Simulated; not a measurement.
## CH8OSi: geometry relaxation (part 1 of 2)

CH8OSi, SMILES [H][H].CO[SiH3], computed with RKS PBE-D4/def2-SVP.

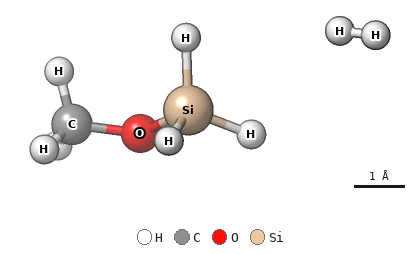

The input geometry (ball-and-stick view, seen at a tilt).

**The input**
```yaml
crystal:
  periodic: [false, false, false]
  atoms:
    - {symbol: H, position_ang: [0.143800, 0.146800, -3.915700]}
    - {symbol: H, position_ang: [0.133400, -0.185700, -4.619900]}
    - {symbol: C, position_ang: [-0.272300, 0.307000, 2.263700]}
    - {symbol: O, position_ang: [-0.655000, -0.263700, 1.052700]}
    - {symbol: Si, position_ang: [0.148700, -0.325300, -0.352600]}
    - {symbol: H, position_ang: [0.623900, -0.178300, 2.659800]}
    - {symbol: H, position_ang: [-1.090900, 0.177700, 2.973600]}
    - {symbol: H, position_ang: [-0.066100, 1.374400, 2.146600]}
    - {symbol: H, position_ang: [-0.848300, -1.017600, -1.149600]}
    - {symbol: H, position_ang: [1.413000, -1.057100, -0.219200]}
    - {symbol: H, position_ang: [0.469900, 1.021600, -0.839300]}
basis:
  gaussian: {orbitals: def2-SVP}
hamiltonian: {xc: pbe, dispersion: d4}
relax: {f_tol: 0.03, max_steps: 250}
```

Run on 4 threads of Arm Neoverse V2, 23 GiB of memory available, shared host.

Run as:
```bash
dft run in.yaml --threads 4 --pin off --events-out ev --progress --plain --max-ram 9574MiB
```

**What the program printed**
```
Functional definition: PBE
  name "PBE"
  cite "Perdew, Burke & Ernzerhof, Phys. Rev. Lett. 77, 3865 (1996) doi:10.1103/PhysRevLett.77.3865"
  parent pbe
  parameter kappa = 0.804
  parameter beta = 0.06672455060314922
  exchange = pbe_x(kappa = kappa, mu = beta*pi^2/3)
  correlation = pbe_c(beta = beta)
961 factors; their error is unknown
mean field evaluation 1: about -11072.2202 eV, gradient 5.2e1 eV
mean field evaluation 2: about -11052.7009 eV, gradient 1.1e2 eV
mean field evaluation 4: about -11078.1231 eV, gradient 7.5e0 eV
mean field evaluation 8: about -11078.2358 eV, gradient 4.4e-2 eV
mean field -11078.18432019 eV, -407.1157647039 hartree, gradient 6.8e-5 eV, S^2 0.000000; 0 other end points of the search recorded, 0 dependent functions left out
the calculation of the forces begins
reference -11078.18435776 eV, -407.1157660845 hartree; 18, 18 occupied and 68, 68 virtual orbitals, 961 factors
relax step   1: F+E_penalty+E_count = -11078.32781429 eV  Δ(F+E_penalty+E_count) = +0.000e0 eV  max|allowed force component| = 1.178e0 eV/Å  Δτ_max = 0.0000 Å  (24 SCF iters, accepted)
these checks for a lower state are left out or cut short: starts, cluster_reference, orbital_swaps, neighbouring_geometries, increment
961 factors; their error is unknown
mean field evaluation 16: about -11078.3841 eV, gradient 3.5e0 eV
mean field -11078.35570626 eV, -407.1220630260 hartree, gradient 1.6e-5 eV, S^2 0.000000; 0 other end points of the search recorded, 0 dependent functions left out
[... from here on the field's lines of each further geometry are left out, up to the last ...]
relax step   2: F+E_penalty+E_count = -11078.49943269 eV  Δ(F+E_penalty+E_count) = -1.716e-1 eV  max|allowed force component| = 6.561e-1 eV/Å  Δτ_max = 0.1378 Å  (27 SCF iters, accepted)
relax step   3: F+E_penalty+E_count = -11078.52224359 eV  Δ(F+E_penalty+E_count) = -2.281e-2 eV  max|allowed force component| = 2.640e-1 eV/Å  Δτ_max = 0.1147 Å  (27 SCF iters, accepted)
relax step   4: F+E_penalty+E_count = -11078.52591938 eV  Δ(F+E_penalty+E_count) = -3.676e-3 eV  max|allowed force component| = 4.109e-1 eV/Å  Δτ_max = 0.1190 Å  (27 SCF iters, accepted)
relax step   5: F+E_penalty+E_count = -11078.52077295 eV  Δ(F+E_penalty+E_count) = +5.146e-3 eV  max|allowed force component| = 5.670e-1 eV/Å  Δτ_max = 0.0713 Å  (27 SCF iters, rejected (line search))
relax step   6: F+E_penalty+E_count = -11078.53126009 eV  Δ(F+E_penalty+E_count) = -5.341e-3 eV  max|allowed force component| = 1.808e-1 eV/Å  Δτ_max = 0.0352 Å  (28 SCF iters, accepted)
relax step   7: F+E_penalty+E_count = -11078.53381153 eV  Δ(F+E_penalty+E_count) = -2.551e-3 eV  max|allowed force component| = 7.385e-3 eV/Å  Δτ_max = 0.0582 Å  (28 SCF iters, accepted)
relax step   8: F+E_penalty+E_count = -11078.52625937 eV  Δ(F+E_penalty+E_count) = +7.552e-3 eV  max|allowed force component| = 4.875e-1 eV/Å  Δτ_max = 0.1466 Å  (27 SCF iters, rejected (line search))
relax step   9: F+E_penalty+E_count = -11078.53503500 eV  Δ(F+E_penalty+E_count) = -1.223e-3 eV  max|allowed force component| = 8.035e-2 eV/Å  Δτ_max = 0.0710 Å  (27 SCF iters, accepted)
relax step  10: F+E_penalty+E_count = -11078.53553269 eV  Δ(F+E_penalty+E_count) = -4.977e-4 eV  max|allowed force component| = 1.543e-1 eV/Å  Δτ_max = 0.0731 Å  (27 SCF iters, accepted)
relax step  11: F+E_penalty+E_count = -11078.53658913 eV  Δ(F+E_penalty+E_count) = -1.056e-3 eV  max|allowed force component| = 9.727e-2 eV/Å  Δτ_max = 0.0292 Å  (28 SCF iters, accepted)
relax step  12: F+E_penalty+E_count = -11078.53940646 eV  Δ(F+E_penalty+E_count) = -2.817e-3 eV  max|allowed force component| = 6.463e-2 eV/Å  Δτ_max = 0.1302 Å  (27 SCF iters, accepted)
relax step  13: F+E_penalty+E_count = -11078.54191043 eV  Δ(F+E_penalty+E_count) = -2.504e-3 eV  max|allowed force component| = 2.457e-1 eV/Å  Δτ_max = 0.1957 Å  (27 SCF iters, accepted)
relax step  14: F+E_penalty+E_count = -11078.54425113 eV  Δ(F+E_penalty+E_count) = -2.341e-3 eV  max|allowed force component| = 2.367e-1 eV/Å  Δτ_max = 0.0773 Å  (27 SCF iters, accepted)
relax step  15: F+E_penalty+E_count = -11078.54770618 eV  Δ(F+E_penalty+E_count) = -3.455e-3 eV  max|allowed force component| = 1.962e-1 eV/Å  Δτ_max = 0.1067 Å  (27 SCF iters, accepted)
relax step  16: F+E_penalty+E_count = -11078.55029069 eV  Δ(F+E_penalty+E_count) = -2.585e-3 eV  max|allowed force component| = 1.607e-1 eV/Å  Δτ_max = 0.1560 Å  (26 SCF iters, accepted)
relax step  17: F+E_penalty+E_count = -11078.55139476 eV  Δ(F+E_penalty+E_count) = -1.104e-3 eV  max|allowed force component| = 1.088e-1 eV/Å  Δτ_max = 0.0537 Å  (29 SCF iters, accepted)
relax step  18: F+E_penalty+E_count = -11078.55209314 eV  Δ(F+E_penalty+E_count) = -6.984e-4 eV  max|allowed force component| = 3.655e-3 eV/Å  Δτ_max = 0.0397 Å  (29 SCF iters, accepted)
relax step  19: F+E_penalty+E_count = -11078.55229139 eV  Δ(F+E_penalty+E_count) = -1.982e-4 eV  max|allowed force component| = 5.860e-2 eV/Å  Δτ_max = 0.0503 Å  (27 SCF iters, accepted)
the calculation of the forces begins
reference -11078.40011945 eV, -407.1236951806 hartree; 18, 18 occupied and 68, 68 virtual orbitals, 961 factors
relax step  20: F+E_penalty+E_count = -11078.55237117 eV  Δ(F+E_penalty+E_count) = -7.978e-5 eV  max|allowed force component| = 2.735e-2 eV/Å  Δτ_max = 0.0122 Å  (22 SCF iters, accepted)
961 factors; their error is unknown
mean field evaluation 160: about -11078.4001 eV, gradient 5.7e-3 eV
```

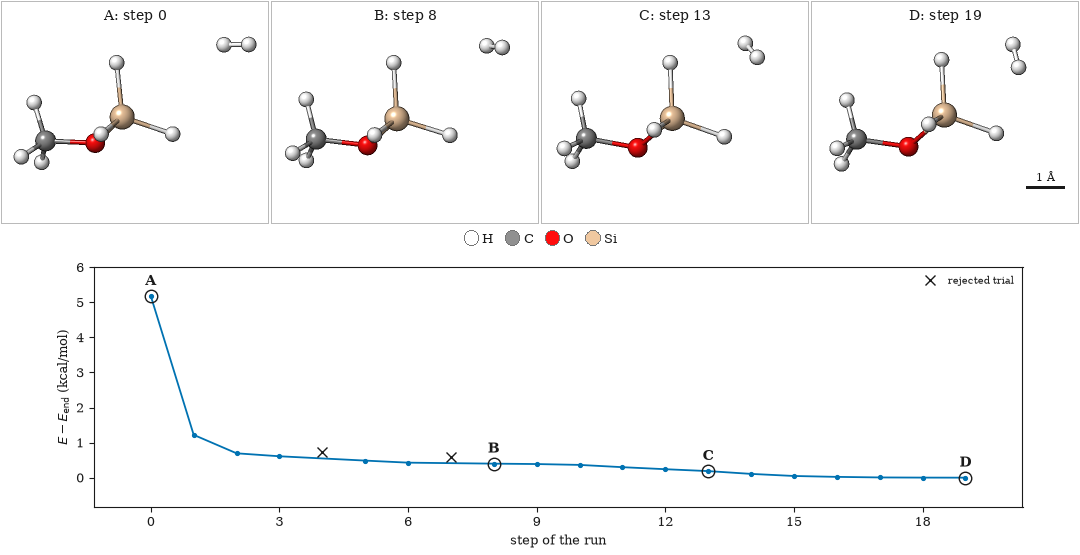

Frames of the relaxation (ball-and-stick view, seen at a tilt) above the curves, on which the letters mark them (the first geometry is step 0 here and step 1 in the log).

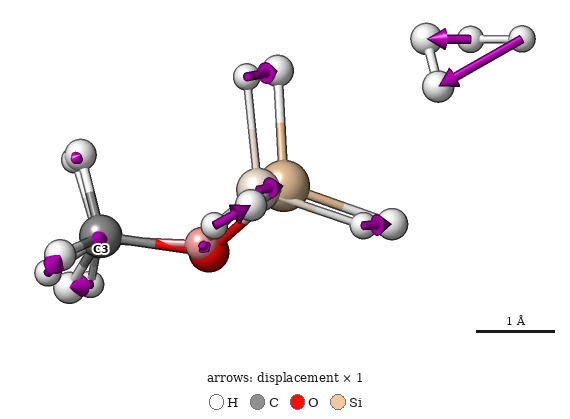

Start (faint) and end (solid) with the displacements as pink arrows, at true length (ball-and-stick view, seen at a tilt). The two geometries are laid on each other by the best rigid fit. After 19 geometry steps the energy has fallen by 5.18 kcal/mol. The largest force component goes from 1.2 to 0.027 eV/Å. The line search rejected the trial steps at points 4, 7 (counted from 0) and went back. H2 moves most after the best rigid fit: 1.25 Å. Largest moves by element: H 1.25 Å, Si 0.45 Å, C 0.21 Å, O 0.17 Å. Among the contacts that change: O4–Si5 1.620 → 1.680 Å, Si5–H9 1.452 → 1.497 Å, Si5–H10 1.467 → 1.510 Å, C3–H6 1.093 → 1.116 Å. Among the angles that change: O4–Si5–H9 98.8° → 105.9°, C3–O4–Si5 129.3° → 122.4°, H9–Si5–H10 113.8° → 110.3°. (Atoms are counted from 1 in the order of the input.)

```
mean field -11078.40008376 eV, -407.1236938688 hartree, gradient 1.5e-5 eV, S^2 0.000000; 1 other end points of the search recorded, 0 dependent functions left out
the calculation of the forces begins
reference -11078.40011945 eV, -407.1236951806 hartree; 18, 18 occupied and 68, 68 virtual orbitals, 961 factors
Total energy: -11078.55240687 eV, -407.1292916398 hartree
Atom 0 at     0.530182     0.263980    -3.513857 Å, force     0.006522    -0.027345    -0.001918 eV/Å
Atom 1 at     0.736052    -0.477031    -3.545880 Å, force    -0.006523     0.026591     0.001666 eV/Å
Atom 2 at    -0.122149     0.273728     2.136827 Å, force     0.003189     0.002666     0.003540 eV/Å
Atom 3 at    -0.786734    -0.370939     1.069700 Å, force    -0.006304    -0.000477     0.004771 eV/Å
Atom 4 at    -0.244394    -0.277060    -0.517744 Å, force     0.002189    -0.003559    -0.007841 eV/Å
Atom 5 at     0.920039    -0.100186     2.275191 Å, force     0.000708    -0.000297    -0.000295 eV/Å
Atom 6 at    -0.680684     0.075164     3.074842 Å, force    -0.000277    -0.001152     0.000139 eV/Å
Atom 7 at    -0.070719     1.379908     1.998789 Å, force    -0.000745    -0.000506     0.000679 eV/Å
Atom 8 at    -1.213187    -1.077531    -1.331419 Å, force    -0.001109     0.001767    -0.000044 eV/Å
Atom 9 at     1.147517    -0.845617    -0.651610 Å, force     0.001921     0.001823     0.000359 eV/Å
Atom 10 at    -0.215822     1.155383    -0.994741 Å, force     0.000429     0.000489    -0.001059 eV/Å
Dipole moment:     0.166928     0.125836     0.060979 e Å
```

**Trajectory as extended XYZ (Å, eV, eV/Å), 20 frames, from step=1 to step=20**
```
11
Properties=species:S:1:pos:R:3:forces:R:3 step=1 energy=-11078.32781
H     0.1438    0.1468   -3.9157   -0.0098  -0.1400  -0.2914
H     0.1334   -0.1857   -4.6199    0.0094   0.1418   0.3118
C    -0.2723    0.3070    2.2637   -0.0385  -0.1288  -0.3230
O    -0.6550   -0.2637    1.0527   -1.1063  -0.1592   1.1784
Si    0.1487   -0.3253   -0.3526    0.2557  -0.0357  -0.5135
H     0.6239   -0.1783    2.6598    0.5743  -0.2394   0.4158
H    -1.0909    0.1777    2.9736   -0.3751   0.0040   0.5181
H    -0.0661    1.3744    2.1466    0.1442   0.7316   0.0974
H    -0.8483   -1.0176   -1.1496   -0.3101  -0.4191  -0.9263
H     1.4130   -1.0571   -0.2192    0.6963  -0.4620  -0.0521
H     0.4699    1.0216   -0.8393    0.1599   0.7068  -0.4152
11
Properties=species:S:1:pos:R:3:forces:R:3 step=2 energy=-11078.49943
H     0.1627    0.1576   -3.8182   -0.0047   0.0107   0.0204
H     0.1589   -0.1717   -4.5122    0.0055  -0.0075  -0.0057
C    -0.2660    0.3187    2.2715    0.0425  -0.0169  -0.1058
O    -0.6787   -0.2705    1.0649   -0.5688  -0.0641   0.6561
Si    0.1102   -0.3446   -0.3770    0.2795  -0.0413  -0.5517
H     0.6519   -0.1564    2.6732    0.1656  -0.0681   0.0933
H    -1.0699    0.1943    3.0192   -0.1006  -0.0073   0.1146
H    -0.0684    1.4038    2.1574    0.0429   0.2010   0.0108
H    -0.8358   -1.0537   -1.2820   -0.0443  -0.0736  -0.1753
H     1.4041   -1.0949   -0.2805    0.1684  -0.1269   0.0233
H     0.4311    1.0174   -0.9164    0.0141   0.1940  -0.0801
11
Properties=species:S:1:pos:R:3:forces:R:3 step=3 energy=-11078.52224
H     0.1801    0.1783   -3.7091   -0.0039   0.0041  -0.0081
H     0.1853   -0.1554   -4.4018    0.0069   0.0014   0.0136
C    -0.2575    0.3261    2.2533    0.0778   0.0202  -0.0370
O    -0.7005   -0.2819    1.0615   -0.2640  -0.0557   0.2062
Si    0.0864   -0.3629   -0.4047    0.1907   0.0208  -0.2104
H     0.6789   -0.1385    2.6430   -0.0033   0.0048  -0.0092
H    -1.0439    0.2042    3.0279    0.0151   0.0008  -0.0241
H    -0.0699    1.4183    2.1267    0.0039  -0.0044  -0.0014
H    -0.8399   -1.0799   -1.3394   -0.0093   0.0015   0.0349
H     1.3899   -1.1213   -0.3033   -0.0117   0.0181   0.0140
H     0.3913    1.0128   -0.9539   -0.0022  -0.0115   0.0217
11
Properties=species:S:1:pos:R:3:forces:R:3 step=4 energy=-11078.52592
H     0.0846    0.1330   -3.6544   -0.1126   0.1824   0.4079
H     0.2631   -0.1551   -4.3294    0.1174  -0.1758  -0.4109
C    -0.2510    0.3142    2.2126   -0.0308   0.0968   0.3119
O    -0.7529   -0.2965    1.0516   -0.1100  -0.0907  -0.0956
Si    0.0776   -0.3464   -0.3994    0.1461   0.0019  -0.2173
H     0.6896   -0.1592    2.5819    0.0163  -0.0106  -0.0484
H    -1.0118    0.2100    3.0147    0.0283   0.0224   0.0227
H    -0.0550    1.4045    2.0775    0.0171  -0.0058  -0.0353
H    -0.8160   -1.0466   -1.3723   -0.0471  -0.0272   0.0022
H     1.3813   -1.1008   -0.2745   -0.0189   0.0223   0.0278
H     0.3905    1.0427   -0.9082   -0.0059  -0.0157   0.0350
11
Properties=species:S:1:pos:R:3:forces:R:3 step=5 energy=-11078.52077 accepted=F
H     0.0433    0.1689   -3.6774    0.0144  -0.0120  -0.0361
H     0.3302   -0.1316   -4.3253   -0.0097   0.0168   0.0378
C    -0.2553    0.3164    2.2124    0.0762  -0.1731  -0.5428
O    -0.7947   -0.3140    1.0449    0.0201   0.2248   0.5670
Si    0.0656   -0.3637   -0.3967   -0.0477   0.0171   0.0916
H     0.6946   -0.1766    2.5248   -0.0016   0.0378   0.0880
H    -0.9723    0.2517    3.0571   -0.0889  -0.0902  -0.1457
H    -0.0366    1.3938    2.0263   -0.0083   0.0100   0.0565
H    -0.8190   -1.0888   -1.3619    0.0297  -0.0064  -0.0333
H     1.3772   -1.0873   -0.2134    0.0127  -0.0188  -0.0430
H     0.3671    1.0310   -0.8906    0.0032  -0.0060  -0.0399
```

The run behind this (11 atoms in its input) took 13 s (wall time) on 4 threads of Arm Neoverse V2. The machine was shared, and the program was a development build.
